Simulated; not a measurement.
# Magnetic state of EuGa4 from several starts

Wanted: the moments of EuGa4 and the energy of each order that was tried.

Main program and level: unnamed code; LDA with U = 6 eV on Eu f; plane-wave spin-polarised DFT, collinear, default PAW files, self-consistent single point.

Experimental background.

For EuGa4, BaAl4-type tetragonal (single crystal, spin-polarised phase, 2 K), “Weyl nodal ring states and Landau quantization with very large magnetoresistance in square-net magnet EuGa4” (2022, arxiv:2208.06407) gives, by isothermal magnetisation: moment (saturation moment per Eu, field along c above 7.4 T) 7 μB [field-induced spin-polarised phase above 7.4 T, not the zero-field antiferromagnetic …].

The database entry behind the starting cell differs from later determinations by our own check (about 0.5 % long), so it need not match the best structure at ambient conditions.

**1. The starting structure**

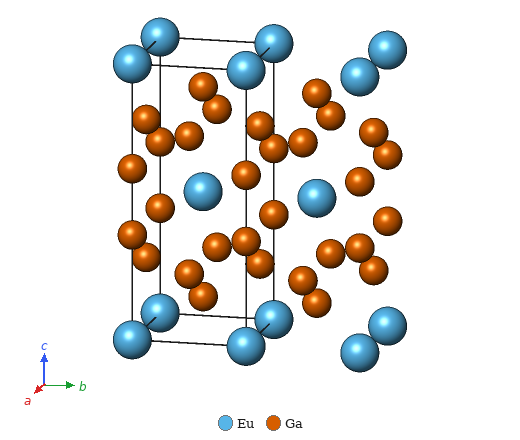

Start, viewed slightly off an axis; europium blue, gallium orange. 1×2×1 cells are drawn. This picture shows the conventional cell, with its axes. Some periodic images of atoms are drawn too.

Coordinates:

```cif
data_structure
_symmetry_space_group_name_H-M 'P 1'
_symmetry_Int_Tables_number 1
_cell_length_a 6.2047
_cell_length_b 6.2047
_cell_length_c 6.2047
_cell_angle_alpha 138.268
_cell_angle_beta 138.268
_cell_angle_gamma 60.493
_cell_volume 104.72
loop_
_atom_site_label
_atom_site_type_symbol
_atom_site_fract_x
_atom_site_fract_y
_atom_site_fract_z
_atom_site_occupancy
Eu1 Eu 0.00000 0.00000 0.00000 1
Ga2 Ga 0.75000 0.25000 0.50000 1
Ga3 Ga 0.25000 0.75000 0.50000 1
Ga4 Ga 0.38000 0.38000 0.00000 1
Ga5 Ga 0.62000 0.62000 0.00000 1
```

**2. Order 1, typed as ferro +**

The first start has every moment pointing the same way.

Input file input.yaml:

```yaml
crystal:
  lattice:
    - [-2.21, 2.21, 5.36]
    - [2.21, -2.21, 5.36]
    - [2.21, 2.21, -5.36]
  atoms:
    - { symbol: Eu, position: [0.0, 0.0, 0.0], spin: 7.0 }
    - { symbol: Ga, position: [0.75, 0.25, 0.5] }
    - { symbol: Ga, position: [0.25, 0.75, 0.5] }
    - { symbol: Ga, position: [0.38, 0.38, 0.0] }
    - { symbol: Ga, position: [0.62, 0.62, 0.0] }
magnetization:
  spin_polarized: true
kpoints:
  mp_grid: { grid: [12, 12, 12] }
hamiltonian:
  xc: lda
  hubbard:
    sites: [{ species: Eu, l: f, u_eff: 6.0 }]
    projectors: ortho-atomic
scf:
  occupations: { method: fermi_dirac, width: 0.15 }
checkpoint:
  write: ground.run
  compress: false
  write_wavefunctions: false
  write_every: 100000
```

The run is started by

```sh
$ dft run input.yaml --threads 4 --pin off --max-ram 8192MiB --backend cpu --events-out ev --progress --plain --runs-dir out
```

Numbers of over 12 decimals in the logs are rounded to 6 here.

Output:

```text
band count auto-derived: 47 (N_el = 69.0; filled up to band 35; 46 by the electrons, moments and atoms)
Engine: dft, aarch64-unknown-linux-gnu
Pseudopotentials: kind: paw
Pseudopotential: Eu, paw, valence charge 17, recommended cutoff 420 eV (normal), Eu.paw
Pseudopotential: Ga, paw, valence charge 13, recommended cutoff 420 eV (normal), Ga.paw
Functional definition: SPW92
  exchange = slater_x
  correlation = pw_c
Crystal: 5 atoms, lattice volume = 104.715 Å³
Basis set: ecut = 420 eV, 2081 PW (Γ)
Bands: 48, of which v1, the nominal top of the filled ones, is band 35 counted from 1 (34 counted from 0)
Symmetry: 16 space group operations
Space group: I4/mmm (ITA 139), of the structure as read, at distance tolerance 4.7e-5 Å
Magnetic group: BNS 139.531 (UNI 1191), of the structure as read, at distance tolerance 4.7e-5 Å
k-points: 163 of 1728
Non-local potential: Eu, projectors of the file, l = 0: 3, l = 1: 2, l = 2: 2, l = 3: 3
Non-local potential: Ga, projectors of the file, l = 0: 2, l = 1: 2, l = 2: 3, l = 3: 1
PAW form: soft (Blöchl's): semilocal exchange-correlation on the pseudo side does not see the compensation charge
PAW frozen core: Eu, regenerated for the run's functional, and the local potential with it (the file was generated under x = pbe(κ = 0.804, μ = 0.219515), c = pbe(β = 0.066725))
PAW frozen core: Ga, regenerated for the run's functional, and the local potential with it (the file was generated under x = pbe(κ = 0.804, μ = 0.219515), c = pbe(β = 0.066725))
PAW one-centre angular grid: Eu, 590 points (default); XC on 64 Gauss nodes
PAW one-centre angular grid: Ga, 590 points (default); XC on 64 Gauss nodes
Initial density: superposition of atomic densities (chi_scale 0.1, normalization cell)
Initial wavefunctions: pseudopotential atomic-orbital guess
Functional: x = slater, c = lda
SCF iter   1: F=—  HF=-23394.074221 eV  |F-HF|=—  |Δ(HF+E_count)|=         —  Δρ=4.04e-2 (↑4.04e-2 ↓2.50e-2)  dr2=1.91e0  dr2_m=5.17e-1  M=6.939 μB ∫|m|=7.057 μB  β_m=0.30  ethr=3.10e-3  ⟨swp⟩=6.0  Hψ=65692  notcnv=0  defer=113
preconditioner: auto → Kerker (q_TF=auto, 2.545 Å⁻¹)  [metal: Δε(μ)=0.008 eV  Ē_g=15.525 eV  σ=0.150 eV  W_gap=0.01  n_scr=32 (ndim 8)  ℏωp=29.7 eV  f_vac=0.000  D(μ)=1.39/eV (n_scr^D=10)]
spin=Collinear: Kerker preconditioning applied to the charge; magnetization (m = ρ↑ − ρ↓) channel mixes plain (no charge-response kernel on spin).
SCF iter   2: F=—  HF=-23394.534993 eV  |F-HF|=—  |Δ(HF+E_count)|=   4.61e-1  Δρ=2.63e-2 (↑2.63e-2 ↓1.73e-2)  dr2=8.29e-1  dr2_m=2.29e-1  M=6.966 μB ∫|m|=7.096 μB  β_m=0.48  ethr=2.77e-3  ⟨swp⟩=3.0  Hψ=27224  notcnv=0
SCF iter   3: F=—  HF=-23395.399401 eV  |F-HF|=—  |Δ(HF+E_count)|=   8.64e-1  Δρ=1.21e-2 (↑1.21e-2 ↓6.25e-3)  dr2=2.43e-1  dr2_m=2.93e-2  M=7.029 μB ∫|m|=7.167 μB  β_m=0.65  ethr=1.20e-3  ⟨swp⟩=3.2  Hψ=41862  notcnv=0
SCF iter   4: F=—  HF=-23395.560260 eV  |F-HF|=—  |Δ(HF+E_count)|=   1.61e-1  Δρ=2.59e-3 (↑2.59e-3 ↓2.35e-3)  dr2=1.36e-2  dr2_m=2.29e-3  M=7.045 μB ∫|m|=7.177 μB  β_m=0.68  ethr=3.52e-4  ⟨swp⟩=3.2  Hψ=40318  notcnv=0
SCF iter   5: F=—  HF=-23395.574163 eV  |F-HF|=—  |Δ(HF+E_count)|=   1.39e-2  Δρ=1.53e-3 (↑1.53e-3 ↓9.85e-4)  dr2=3.62e-3  dr2_m=5.34e-4  M=7.035 μB ∫|m|=7.167 μB  β_m=0.80  ethr=1.98e-5  ⟨swp⟩=2.0  Hψ=29082  notcnv=0
SCF iter   6: F=—  HF=-23395.578373 eV  |F-HF|=—  |Δ(HF+E_count)|=   4.21e-3  Δρ=7.19e-4 (↑7.19e-4 ↓6.01e-4)  dr2=1.30e-3  dr2_m=5.52e-5  M=7.030 μB ∫|m|=7.162 μB  β_m=0.84  ethr=5.25e-6  ⟨swp⟩=2.0  Hψ=28848  notcnv=0
SCF iter   7: F=—  HF=-23395.578415 eV  |F-HF|=—  |Δ(HF+E_count)|=   4.22e-5  Δρ=1.71e-4 (↑1.71e-4 ↓1.28e-4)  dr2=1.54e-4  dr2_m=1.51e-6  M=7.029 μB ∫|m|=7.162 μB  β_m=0.92  ethr=1.88e-6  ⟨swp⟩=2.2  Hψ=24696  notcnv=0
SCF iter   8: F=—  HF=-23395.578377 eV  |F-HF|=—  |Δ(HF+E_count)|=   3.84e-5  Δρ=9.66e-5 (↑9.66e-5 ↓4.08e-5)  dr2=1.51e-5  dr2_m=1.48e-6  M=7.029 μB ∫|m|=7.163 μB  β_m=0.96  ethr=2.24e-7  ⟨swp⟩=2.0  Hψ=26750  notcnv=0
Initial density: handed on by an earlier stage of this run
iter 1 solved again at ethr=2.34e-8 eV; its pass at ethr=1.45e-6 eV (dr2=1.61e-5 eV) is discarded
SCF iter   1: F=—  HF=-23395.578395 eV  |F-HF|=—  |Δ(HF+E_count)|=         —  Δρ=4.26e-5 (↑4.26e-5 ↓4.10e-5)  dr2=1.31e-5  dr2_m=9.92e-8  M=7.028 μB ∫|m|=7.162 μB  ethr=2.34e-8  ⟨swp⟩=2.0  Hψ=109787  notcnv=0
iteration 1: the SCF starts in the orbital order of the open f shells that the search before it chose, by its bands or by converging an SCF in each of two, with that order's moments; no other order was found more than 0.2 meV higher (one found slightly lower counts as degenerate)
preconditioner: auto → Kerker (q_TF=auto, 2.545 Å⁻¹)  [metal: Δε(μ)=0.004 eV  Ē_g=16.466 eV  σ=0.150 eV  W_gap=0.01  n_scr=32 (ndim 8)  ℏωp=29.7 eV  f_vac=0.000  D(μ)=1.37/eV (n_scr^D=10)]
spin=Collinear: Kerker preconditioning applied to the charge; magnetization (m = ρ↑ − ρ↓) channel mixes plain (no charge-response kernel on spin).
SCF iter   2: F=—  HF=-23395.578406 eV  |F-HF|=—  |Δ(HF+E_count)|=   1.10e-5  Δρ=6.18e-5 (↑6.18e-5 ↓5.89e-5)  dr2=2.95e-5  dr2_m=2.06e-8  M=7.029 μB ∫|m|=7.163 μB  β_m=0.30  ethr=1.90e-8  ⟨swp⟩=2.2  Hψ=27164  notcnv=0
SCF iter   3: F=—  HF=-23395.578397 eV  |F-HF|=—  |Δ(HF+E_count)|=   9.00e-6  Δρ=3.38e-5 (↑3.38e-5 ↓3.03e-5)  dr2=1.54e-5  dr2_m=2.30e-8  M=7.029 μB ∫|m|=7.163 μB  β_m=0.39  ethr=1.90e-8  ⟨swp⟩=2.0  Hψ=22362  notcnv=0
SCF iter   4: F=—  HF=-23395.578394 eV  |F-HF|=—  |Δ(HF+E_count)|=   3.06e-6  Δρ=1.90e-5 (↑1.90e-5 ↓1.74e-5)  dr2=6.54e-6  dr2_m=1.12e-8  M=7.029 μB ∫|m|=7.163 μB  β_m=0.67  ethr=1.90e-8  ⟨swp⟩=1.1  Hψ=16171  notcnv=0
SCF iter   5: F=-23395.578391 eV  HF=-23395.578391 eV  |F-HF|=3.61e-8  |Δ(HF+E_count)|=   2.08e-6  Δρ=5.33e-6 (↑5.33e-6 ↓4.41e-6)  dr2=8.89e-8  dr2_m=3.76e-9  M=7.029 μB ∫|m|=7.163 μB  ethr=1.45e-10  ⟨swp⟩=4.8  Hψ=64566  notcnv=0
SCF 1 converged in 5 iterations: F = -23395.578391 eV  dr2 = 8.89e-8
  greatest PAW one-centre occupation: 1.000 electrons in one spin orbital (limit 2), on the Eu atom at site 0 (counted from 0), in its partial waves of l = 0
SCF converged after 13 iterations (8 of them in the search for the orbital order of the open f shells)
Magnetization: 7.0286 μB (38.0143 up, 30.9857 down)
Absolute magnetization: 7.1595 μB (∫|ρ↑−ρ↓|, with the PAW one-centre terms)
Spin contamination: 0.0981 ħ² per cell (⟨S²⟩ above its minimum at these occupations)
Per-site moments (μB) at R_I (Å): [(6.946036, 1.394166), (-0.00942332, 1.077740), (-0.00942332, 1.077740), (-0.010999, 1.061280), (-0.010999, 1.061280)]
Free energy (F): -23395.578391 eV
Harris-Foulkes:  -23395.578391 eV  (|F-HF|=3.61e-8)
Internal energy: -23395.474426 eV  (E = F + TS)
E sigma→0 (E₀):  -23395.526409 eV
Entropy (-TS):   -0.103966 eV (-20.793 meV/atom)
Fermi energy:    10.510485 eV
--- Per-component energies (eV) ---
  E_band       = -138.494479
  E_kinetic    = 814.041561
  E_local      = -9238.192430  (includes V_loc(G=0)·N_el)
  E_nonlocal   = 2186.140763
  E_hartree    = 4215.005074
  E_xc         = -452.109874
  E_vxc        = -438.084122  (∫ρ·V_xc dr)
  E_hubbard    = 0.172710  (on-site DFT+U / exact-exchange correction)
  E_vhub       = -20.529237  (the Hubbard potential's part of the band-sum identity)
  E_paw        = -13834.682425  (= ΣΔE_a)
  E_vpaw       = -1871.889417  (= ΣTr[D̂ρ^β])
  E_aug_tail   = -0.000489  (compensation charges beyond the density's cutoff)
  E_ewald      = -7093.898124
  E_core_change = 8.048808  (= ΣΔE_core)
  E_smearing   = -0.103966  (= −TS)
  E_closure    = -0.000000  (closes the sum)
  Σ components = -23395.578391   (vs F -23395.578391, Δ=0.00e0)
--- Band table (eV; the first three rows and the last of 326) ---
  k-point 0 ↑: bands = [... 31 lower, 8.3011, 8.3705, 8.3705, 8.3900, 8.4034, 8.6440, 10.1058, 11.3034, ... 9 higher]
  k-point 1 ↑: bands = [... 31 lower, 8.3198, 8.3678, 8.3717, 8.3995, 8.4310, 9.3497, 9.7225, 10.4821, ... 9 higher]
  k-point 2 ↑: bands = [... 31 lower, 8.3597, 8.3648, 8.3821, 8.4036, 8.4720, 9.1680, 9.4028, 10.8276, ... 9 higher]
  k-point 162 ↓: bands = [... 31 lower, 11.7657, 12.0767, 12.0767, 13.0223, 13.1192, 14.3727, 14.3727, 14.5472, ... 9 higher]
Occupation matrices written to <dir>
```

The job ended after 74 s (4 threads of Arm Neoverse V1, shared host; peak memory 1.5 GiB; 4.6 min of CPU time).

Site moment by atom:

| atom | site moment (μB) |
| --- | --- |
| Eu1 | 6.95 |
| Ga2 | -0.01 |
| Ga3 | -0.01 |
| Ga4 | -0.01 |
| Ga5 | -0.01 |

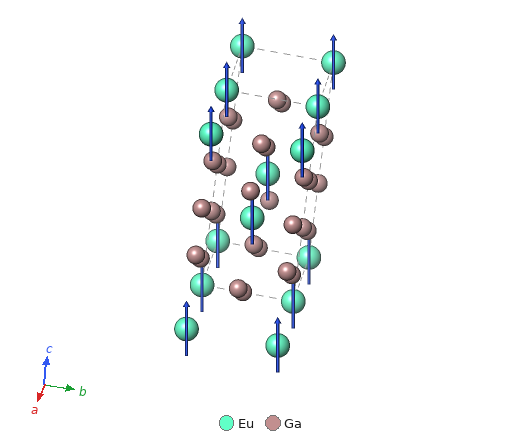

Site moment as arrows, the longest 6.95 μB. Up and down stand for the sign. Arrows give size and sign along the axis of quantisation, drawn up and down the page. 2×1×1 conventional cells are drawn. Some periodic images of atoms are drawn too.

The run ends ferromagnetic, with moments up to 6.95 μB.

**3. Start 2: antiferro q=(0,0,1/2) +−**

Wavevectors q are in fractions of the reciprocal vectors of the first cell as typed.

Now an order with opposed moments, at the same cutoff and smearing.

The cell is doubled to 10 atoms to hold this order.

input.yaml, the sections that differ from step 2:

```yaml
crystal:
  lattice:
    - [-2.21, 2.21, 5.36]
    - [2.21, -2.21, 5.36]
    - [4.42, 4.42, -10.72]
  atoms:
    - { symbol: Eu, position: [0.0, 0.0, 0.0], spin: 7.0 }
    - { symbol: Eu, position: [0.0, 0.0, 0.5], spin: -7.0 }
    - { symbol: Ga, position: [0.75, 0.25, 0.25] }
    - { symbol: Ga, position: [0.75, 0.25, 0.75] }
    - { symbol: Ga, position: [0.25, 0.75, 0.25] }
    - { symbol: Ga, position: [0.25, 0.75, 0.75] }
    - { symbol: Ga, position: [0.38, 0.38, 0.0] }
    - { symbol: Ga, position: [0.38, 0.38, 0.5] }
    - { symbol: Ga, position: [0.62, 0.62, 0.0] }
    - { symbol: Ga, position: [0.62, 0.62, 0.5] }
kpoints:
  mp_grid: { grid: [12, 12, 6] }
# magnetization, hamiltonian, scf, checkpoint: as in step 2
```

Output:

```text
[...]
Crystal: 10 atoms, lattice volume = 209.430 Å³
Basis set: ecut = 420 eV, 4107 PW (Γ)
Bands: 94, of which v1, the nominal top of the filled ones, is band 69 counted from 1 (68 counted from 0)
Symmetry: 8 space group operations
[...]
k-points: 154 of 864
[...]
Starting magnetic order: antiferromagnet; a translation exchanges its spin sublattices: spin-degenerate at every k-point
[...]
SCF iter   1: F=—  HF=-46788.133964 eV  |F-HF|=—  |Δ(HF+E_count)|=         —  Δρ=3.37e-2 (↑3.37e-2 ↓3.37e-2)  dr2=3.85e0  dr2_m=1.04e0  M=-0.000 μB ∫|m|=14.034 μB  β_m=0.30  ethr=3.10e-3  ⟨swp⟩=5.5  Hψ=119218  notcnv=0  defer=160
[...]
SCF iter   7: F=-46791.156405 eV  HF=-46791.156405 eV  |F-HF|=5.29e-9  |Δ(HF+E_count)|=   8.62e-8  Δρ=1.06e-6 (↑1.06e-6 ↓1.06e-6)  dr2=1.19e-8  dr2_m=1.06e-10  M=0.000 μB ∫|m|=14.277 μB  ethr=7.25e-11  ⟨swp⟩=6.8  Hψ=97304  notcnv=0
SCF 1 converged in 7 iterations: F = -46791.156405 eV  dr2 = 1.19e-8
[...]
SCF converged after 15 iterations (8 of them in the search for the orbital order of the open f shells)
Magnetization: 0.0000 μB (69.0000 up, 69.0000 down)
Absolute magnetization: 14.2814 μB (∫|ρ↑−ρ↓|, with the PAW one-centre terms)
[...]
Per-site moments (μB) at R_I (Å): [(6.950394, 1.394166), (-6.950394, 1.394166), (6.142205345388138e-10, 1.077740), (6.142208201610478e-10, 1.077740), (6.14220904492076e-10, 1.077740), (6.142205721593575e-10, 1.077740), (0.00106379, 1.061280), (-0.00106379, 1.061280), (0.00106379, 1.061280), (-0.00106379, 1.061280)]
Free energy (F): -46791.156405 eV
[...]
Internal energy: -46790.948486 eV  (E = F + TS)
E sigma→0 (E₀):  -46791.052446 eV
Entropy (-TS):   -0.207919 eV (-20.792 meV/atom)
Fermi energy:    10.510623 eV
[...]
--- Band table (eV; the first three rows and the last of 308) ---
  k-point 0 ↑: bands = [... 65 lower, 8.4124, 8.5350, 8.5378, 10.2588, 11.2658, 11.2712, 11.6042, 11.8643, ... 21 higher]
  k-point 1 ↑: bands = [... 65 lower, 8.4146, 8.4756, 9.2981, 9.8324, 10.4748, 11.8564, 11.8748, 11.9598, ... 21 higher]
  k-point 2 ↑: bands = [... 65 lower, 8.4651, 8.5076, 9.2625, 9.4001, 10.8211, 11.3943, 12.4528, 12.7287, ... 21 higher]
  k-point 153 ↓: bands = [... 65 lower, 9.4653, 9.5149, 9.7342, 9.7507, 11.3433, 11.5747, 12.0120, 12.0835, ... 21 higher]
Occupation matrices written to <dir>
```

The job ended after 5.8 min (4 threads; peak memory 4.5 GiB; 22 min of CPU time).

Site moment by atom:

| atom | site moment (μB) |
| --- | --- |
| Eu1 | 6.95 |
| Eu2 | -6.95 |
| Ga3 | 0.00 |
| Ga4 | 0.00 |
| Ga5 | 0.00 |
| Ga6 | 0.00 |
| Ga7 | 0.00 |
| Ga8 | 0.00 |
| Ga9 | 0.00 |
| Ga10 | 0.00 |

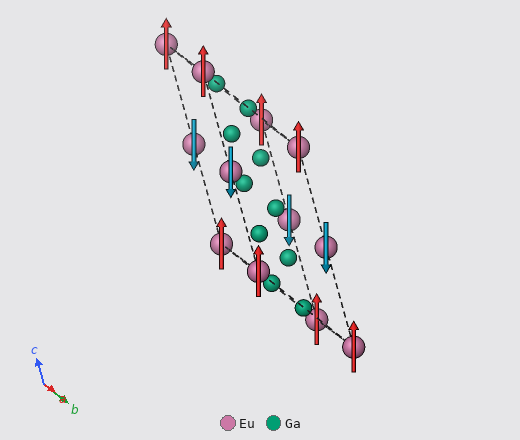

Site moment as arrows, the longest 6.95 μB. Up and down stand for the sign. Arrows give size and sign along the axis of quantisation, drawn up and down the page. The two directions have two colours. Some periodic images of atoms are drawn too.

The run ends antiferromagnetic, with moments up to 6.95 μB.

**4. Order 3, typed as antiferro q=(1/2,1/2,1/2) +−**

A self-consistent run from these starting moments shows which magnetic state they lead to.

The cell is doubled to 10 atoms to hold this order.

This run holds the same structure in another cell (a 6.205 → 12.409 Å, b 6.205 → 10.720 Å, c 12.409 → 4.420 Å, α 138.3 → 90.0°, β 138.3 → 69.1°, γ 60.5 → 30.2°).

input.yaml, the sections that differ from step 3:

```yaml
crystal:
  lattice:
    - [-4.42, 4.42, 10.72]
    - [0.0, 0.0, 10.72]
    - [0.0, 4.42, 0.0]
  atoms:
    - { symbol: Eu, position: [0.0, 0.0, 0.0], spin: 7.0 }
    - { symbol: Eu, position: [0.5, 0.0, 0.0], spin: -7.0 }
    - { symbol: Ga, position: [0.0, 0.25, 0.5] }
    - { symbol: Ga, position: [0.5, 0.25, 0.5] }
    - { symbol: Ga, position: [0.5, 0.75, 0.5] }
    - { symbol: Ga, position: [0.0, 0.75, 0.5] }
    - { symbol: Ga, position: [0.0, 0.38, 0.0] }
    - { symbol: Ga, position: [0.5, 0.38, 0.0] }
    - { symbol: Ga, position: [0.0, 0.62, 0.0] }
    - { symbol: Ga, position: [0.5, 0.62, 0.0] }
kpoints:
  mp_grid: { grid: [6, 12, 12] }
# magnetization, hamiltonian, scf, checkpoint: as in step 3
```

Output:

```text
[...]
k-point 1 ↑: bands = [... 65 lower, 9.2897, 9.8312, 10.4510, 10.4999, 10.9794, 11.0577, 11.2649, 11.8445, ... 21 higher]
  k-point 2 ↑: bands = [... 65 lower, 9.4020, 10.0546, 10.2877, 10.3419, 10.5657, 10.8397, 11.7495, 11.9466, ... 21 higher]
  k-point 99 ↓: bands = [... 65 lower, 8.3972, 8.4062, 8.4661, 8.4661, 10.4006, 10.6797, 13.3543, 13.3543, ... 21 higher]
Occupation matrices written to <dir>
[key lines of the parts left out:]
SCF converged after 14 iterations (8 of them in the search for the orbital order of the open f shells)
Magnetization: 0.0000 μB (69.0000 up, 69.0000 down)
Free energy (F): -46791.162534 eV
Fermi energy:    10.509378 eV
```

The job ended after 4 min (4 threads; peak memory 3.2 GiB; 16 min of CPU time).

(Continued in part 2 of 2.)

[Logs and program files are shortened in this print: banners, set-up blocks, solver, clock and traceback lines can be left out without a mark of their own.]

[Logs are printed without paths, hosts, clocks, repeated set-up lines and the standing remarks that a program may print on its own settings, such as how far it seeks lower states.]

[Hosts, paths, dates, database ids (printed as entryN), source tags and the programs' standing remarks are cut or masked in the printed files.]

[Where a cell is said to come from a database of computed structures, the database is the Materials Project.]
